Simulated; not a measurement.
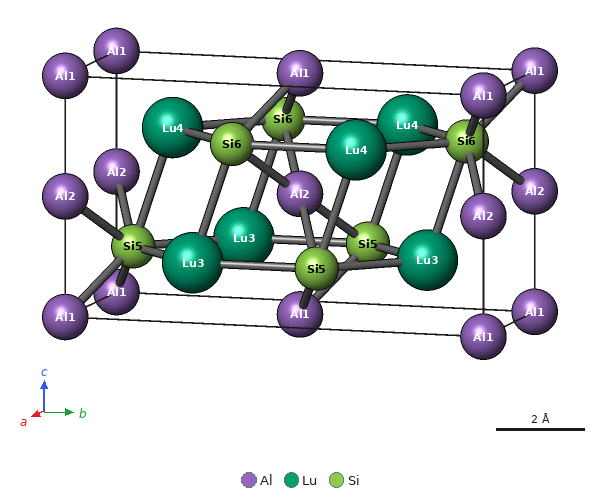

*The structure (ball-and-stick view of the cell 2 times as large as that of the calculation, set on its symmetry axes, seen slightly off an axis; atoms are numbered from 1 in the order of the input). An atom can appear more than once, as a periodic image.*

## Single-point calculation, with input and output: LuAlSi

The run: single-point calculation of LuAlSi (Cmcm, 6 atoms in the cell). Method and program: DFT PBEsol, scalar-relativistic, plane waves, PAW, no spin polarisation.

The structure derives from a Materials Project entry. Figures and captions count atoms from 1; the log counts them from 0 in places.

### Log
```
Engine: dft, x86_64-unknown-linux-gnu
Pseudopotentials: kind: paw
Pseudopotential: Al, paw, valence charge 3, recommended cutoff 420 eV (normal), Al.paw
Pseudopotential: Lu, paw, valence charge 25, recommended cutoff 420 eV (normal), Lu.paw
Pseudopotential: Si, paw, valence charge 4, recommended cutoff 420 eV (normal), Si.paw
Functional definition: PBEsol
  exchange = pbesol_x
  correlation = pbesol_c
Crystal: 6 atoms, lattice volume = 111.583 Å³
Basis set: ecut = 420 eV, 2153 PW (Γ), exchange–correlation on 80×80×80 points (8 copies of the dense FFT grid, shifted against one another)
Bands: 39, of which v1, the nominal top of the filled ones, is band 32 counted from 1 (31 counted from 0)
Symmetry: 8 space group operations
Space group: Cmcm (ITA 63), of the structure as read, at distance tolerance 4.8e-5 Å
k-points: 39 of 144
Non-local potential: Al, projectors of the file, l = 0: 2, l = 1: 2, l = 2: 1
Non-local potential: Lu, projectors of the file, l = 0: 3, l = 1: 2, l = 2: 2, l = 3: 3
Non-local potential: Si, projectors of the file, l = 0: 2, l = 1: 2, l = 2: 2
PAW form: soft (Blöchl's): semilocal exchange-correlation on the pseudo side does not see the compensation charge
PAW frozen core: Al, regenerated for the run's functional, and the local potential with it (the file was generated under x = pbe(κ = 0.804, μ = 0.2195149727645171), c = pbe(β = 0.06672455060314922))
PAW frozen core: Lu, regenerated for the run's functional, and the local potential with it (the file was generated under x = pbe(κ = 0.804, μ = 0.2195149727645171), c = pbe(β = 0.06672455060314922))
PAW frozen core: Si, regenerated for the run's functional, and the local potential with it (the file was generated under x = pbe(κ = 0.804, μ = 0.2195149727645171), c = pbe(β = 0.06672455060314922))
PAW one-centre angular grid: Al, 110 points (default); XC on 64 Gauss nodes
PAW one-centre angular grid: Lu, 590 points (default); XC on 64 Gauss nodes
PAW one-centre angular grid: Si, 110 points (default); XC on 64 Gauss nodes
Initial density: superposition of atomic densities (neutral atoms: chi_scale 0, normalization atom), corrected by the library's trained network
Initial wavefunctions: pseudopotential atomic-orbital guess
Functional: x = pbesol(κ = 0.804, μ = 0.12345679012345678), c = pbesol(β = 0.046)
SCF iter   1: F=—  HF=-31518.833546 eV  |F-HF|=—  |Δ(HF+E_count)|=         —  Δρ=2.93e-3  dr2=1.67e-2  ethr=1.77e-3  ⟨swp⟩=9.3  Hψ=8220  notcnv=0
preconditioner: auto → Kerker (q_TF=auto, 2.487 Å⁻¹)  [metal: Δε(μ)=0.007 eV  Ē_g=11.250 eV  σ=0.100 eV  W_gap=0.04  n_scr=26 (ndim 8)  ℏωp=27.2 eV  f_vac=0.000  D(μ)=2.17/eV (n_scr^D=12)]
SCF iter   2: F=—  HF=-31518.828128 eV  |F-HF|=—  |Δ(HF+E_count)|=   5.42e-3  Δρ=1.80e-3  dr2=6.60e-3  ethr=2.61e-5  ⟨swp⟩=2.4  Hψ=3090  notcnv=0  defer=6
SCF iter   3: F=—  HF=-31518.827256 eV  |F-HF|=—  |Δ(HF+E_count)|=   8.72e-4  Δρ=8.02e-4  dr2=4.76e-4  ethr=1.03e-5  ⟨swp⟩=2.4  Hψ=2805  notcnv=0  defer=6
SCF iter   4: F=—  HF=-31518.826567 eV  |F-HF|=—  |Δ(HF+E_count)|=   6.89e-4  Δρ=2.43e-4  dr2=6.04e-5  ethr=7.44e-7  ⟨swp⟩=3.1  Hψ=3382  notcnv=0  defer=6
SCF iter   5: F=—  HF=-31518.826556 eV  |F-HF|=—  |Δ(HF+E_count)|=   1.10e-5  Δρ=9.97e-5  dr2=1.32e-5  ethr=9.43e-8  ⟨swp⟩=2.5  Hψ=2708  notcnv=0  defer=6
SCF iter   6: F=—  HF=-31518.826552 eV  |F-HF|=—  |Δ(HF+E_count)|=   3.37e-6  Δρ=2.56e-5  dr2=8.36e-7  ethr=2.06e-8  ⟨swp⟩=2.0  Hψ=2701  notcnv=0  defer=6
SCF iter   7: F=—  HF=-31518.826552 eV  |F-HF|=—  |Δ(HF+E_count)|=   2.05e-7  Δρ=7.67e-6  dr2=6.62e-8  ethr=1.56e-10  ⟨swp⟩=13.2  Hψ=12249  notcnv=0
SCF iter   8: F=-31518.826552 eV  HF=-31518.826552 eV  |F-HF|=4.19e-9  |Δ(HF+E_count)|=   2.58e-8  Δρ=2.51e-6  dr2=7.38e-9  ethr=1.03e-10  ⟨swp⟩=6.0  Hψ=7565  notcnv=0
SCF 1 converged in 8 iterations: F = -31518.826552 eV  dr2 = 7.38e-9
  greatest PAW one-centre occupation: 0.998 electrons in one spin orbital (limit 2), on the Lu atom at site 3 (counted from 0), in its partial waves of l = 0
```

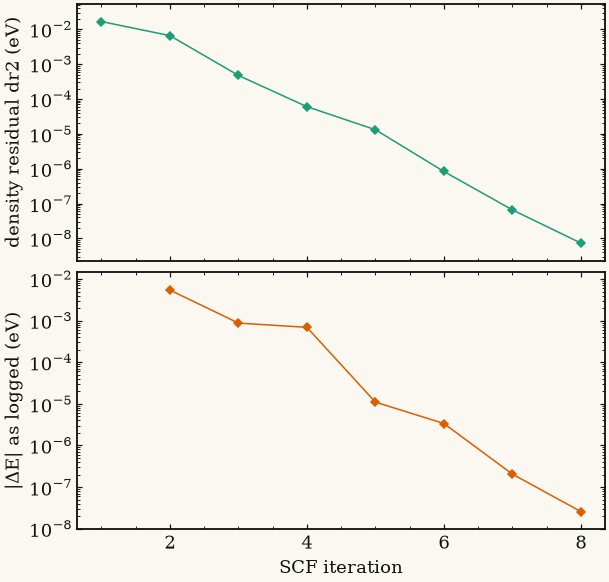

*Convergence of the self-consistent field: density residual dr2 and size of the energy change against the SCF iteration.*

The residual falls at every step.

```
SCF converged after 8 iterations
Free energy (F): -31518.826552 eV
Harris-Foulkes:  -31518.826552 eV  (|F-HF|=4.19e-9)
Internal energy: -31518.815552 eV  (E = F + TS)
E sigma→0 (E₀):  -31518.821052 eV
Entropy (-TS):   -0.011000 eV (-1.833 meV/atom)
Fermi energy:    12.095578 eV
--- Per-component energies (eV) ---
  E_band       = 17.139976
  E_kinetic    = 971.285079
  E_local      = -15531.430095  (includes V_loc(G=0)·N_el)
  E_nonlocal   = 1232.902400
  E_hartree    = 6664.379124
  E_xc         = -625.389431
  E_vxc        = -672.601996  (∫ρ·V_xc dr)
  E_paw        = -16416.804018  (= ΣΔE_a)
  E_vpaw       = 688.229542  (= ΣTr[D̂ρ^β])
  E_aug_tail   = 0.000075  (compensation charges beyond the density's cutoff)
  E_ewald      = -7816.244421
  E_core_change = 2.485735  (= ΣΔE_core)
  E_smearing   = -0.011000  (= −TS)
  E_closure    = 0.000000  (closes the sum)
  Σ components = -31518.826552   (vs F -31518.826552, Δ=0.00e0)
--- Forces (eV/Å), atoms counted from 1 ---
  atom   1  Al     0.00000000     0.00000000     0.00000000
  atom   2  Al     0.00000000     0.00000000     0.00000000
  atom   3  Lu     0.00000000    -0.00368067    -0.00000000
  atom   4  Lu    -0.00000000     0.00368067     0.00000000
  atom   5  Si     0.00000000     0.13559006     0.00000000
  atom   6  Si    -0.00000000    -0.13559006    -0.00000000
  max |Σ_I F_I| component: 5.55e-17 eV/Å
--- Stress (GPa, compression-positive) ---
       -1.895784       0.000000       0.000000
        0.000000      -3.698423      -0.000000
        0.000000      -0.000000      -2.920776
  P = ⅓ Tr σ = -2.8383 GPa (-28.383 kbar)
--- Band table (eV; the first three rows and the last of 39) ---
  k-point 0: bands = ["-43.7782", "-43.7668", "-14.5860", "-14.5400", "-14.5397", "-14.4827", "-14.3974", "-14.3732", "1.0966", "3.9729", "6.7140", "7.3139", "7.3623", "7.3650", "7.3773", "7.3801", "7.3821", "7.3865", "7.3883", "7.3927", "7.3954", "7.3959", "7.4130", "7.4238", "7.4685", "8.3094", "9.2218", "9.2889", "10.1856", "10.3307", "10.9480", "11.2646", "12.9329", "13.3625", "13.7380", "14.3984", "15.1822", "15.3702", "16.2266"]
  k-point 1: bands = ["-43.7765", "-43.7685", "-14.5832", "-14.5480", "-14.5127", "-14.4703", "-14.4100", "-14.3977", "1.3935", "3.3115", "7.0398", "7.3041", "7.3642", "7.3674", "7.3755", "7.3775", "7.3785", "7.3913", "7.3923", "7.3939", "7.3953", "7.4082", "7.4090", "7.4294", "7.6216", "8.5979", "9.3791", "9.3923", "9.7791", "10.1880", "10.6937", "11.5510", "12.7296", "13.7012", "13.7659", "14.1674", "14.5614", "15.1595", "16.0528"]
  k-point 2: bands = ["-43.7725", "-43.7725", "-14.5673", "-14.5673", "-14.4550", "-14.4550", "-14.4402", "-14.4402", "2.2134", "2.2134", "7.2642", "7.2642", "7.3630", "7.3630", "7.3716", "7.3716", "7.3918", "7.3918", "7.3952", "7.3952", "7.4006", "7.4006", "7.4247", "7.4247", "8.3089", "8.3089", "9.3567", "9.3567", "9.8826", "9.8826", "11.1383", "11.1383", "13.1751", "13.1751", "13.8017", "13.8017", "14.5925", "14.5925", "16.8650"]
  k-point 38: bands = ["-43.7725", "-43.7725", "-14.5791", "-14.5791", "-14.4497", "-14.4497", "-14.4407", "-14.4407", "2.8175", "2.8175", "6.0756", "6.0756", "7.3535", "7.3535", "7.3576", "7.3576", "7.3780", "7.3780", "7.3922", "7.3922", "7.3978", "7.3978", "7.4051", "7.4051", "7.4236", "7.4236", "10.3653", "10.3653", "10.4644", "10.4644", "11.5960", "11.5960", "13.3266", "13.3266", "13.3881", "13.3881", "14.6008", "14.6008", "15.4765"]
```

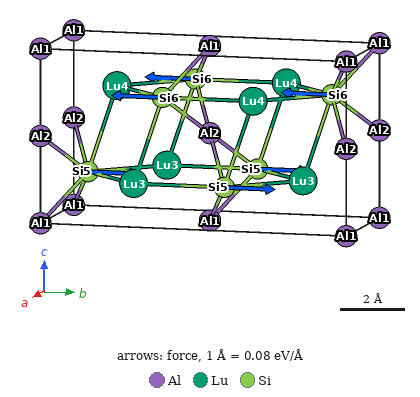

*Forces on the atoms as blue arrows (ball-and-stick view of the cell 2 times as large as that of the calculation, set on its symmetry axes, seen slightly off an axis; atoms are numbered from 1 in the order of the input); the smallest are left out.*

The largest act on Si5, Si6 (0.14 eV/Å). The geometry is not a stationary point of this energy.

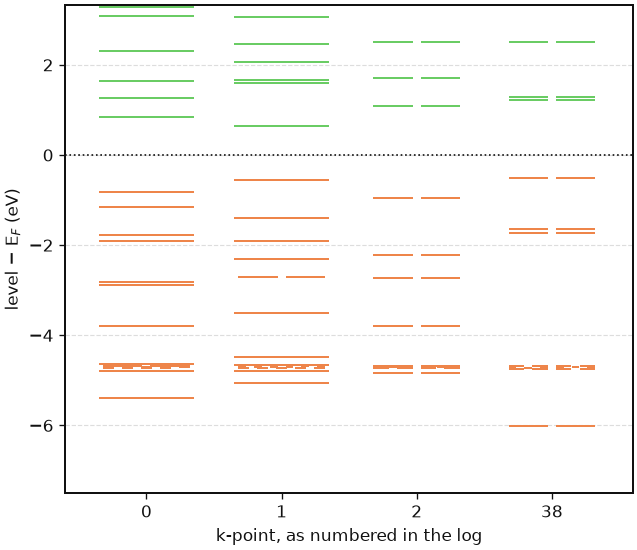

*Kohn–Sham levels near the Fermi level (dotted) at the few k-points that the log prints; levels within 0.02 eV of each other stand side by side.*

The system is metallic on the full mesh.

This output came from the following input.

### Input
```yaml
crystal:
  lattice:
    - [1.97902763, -5.0305188, 0.0]
    - [1.97902763, 5.0305188, 0.0]
    - [0.0, 0.0, 5.60407735]
  atoms:
    - { symbol: Al, position: [0.0, 0.0, 0.0] }
    - { symbol: Al, position: [0.0, 0.0, 0.5] }
    - { symbol: Lu, position: [0.69541019, 0.30458981, 0.25] }
    - { symbol: Lu, position: [0.30458981, 0.69541019, 0.75] }
    - { symbol: Si, position: [0.39884656, 0.60115344, 0.25] }
    - { symbol: Si, position: [0.60115344, 0.39884656, 0.75] }
basis:
  ecutwfc: 420
kpoints:
  mp_grid: { grid: [6, 6, 4] }
hamiltonian:
  xc: pbesol
scf:
  occupations: { method: gaussian, width: 0.1 }
output:
  forces: true
  stress: true
  eigenvalues: true
```

Launched with:
```bash
dft run input.yaml --threads 8 --pin off --max-ram 14336MiB --backend cpu --events-out ev --progress --plain --runs-dir out
```

### Results in brief

| quantity | value |
| --- | --- |
| outcome | converged |
| space group (tolerance 0.01 Å) | Cmcm (63) |
| electrons treated | 64 |
| free energy | −31518.8266 eV |
| Fermi energy | 12.096 eV |
| gap on the k-point mesh | none (metallic) |
| pressure | −2.84 GPa |
| largest force (length of the vector) | 0.136 eV/Å |
| hardware | 8 threads of Intel Xeon (Granite Rapids), 32 GiB of memory available, shared host |
| wall time | 1.6 s (CPU time 9.4 s) |
| peak memory | 0.67 GiB |
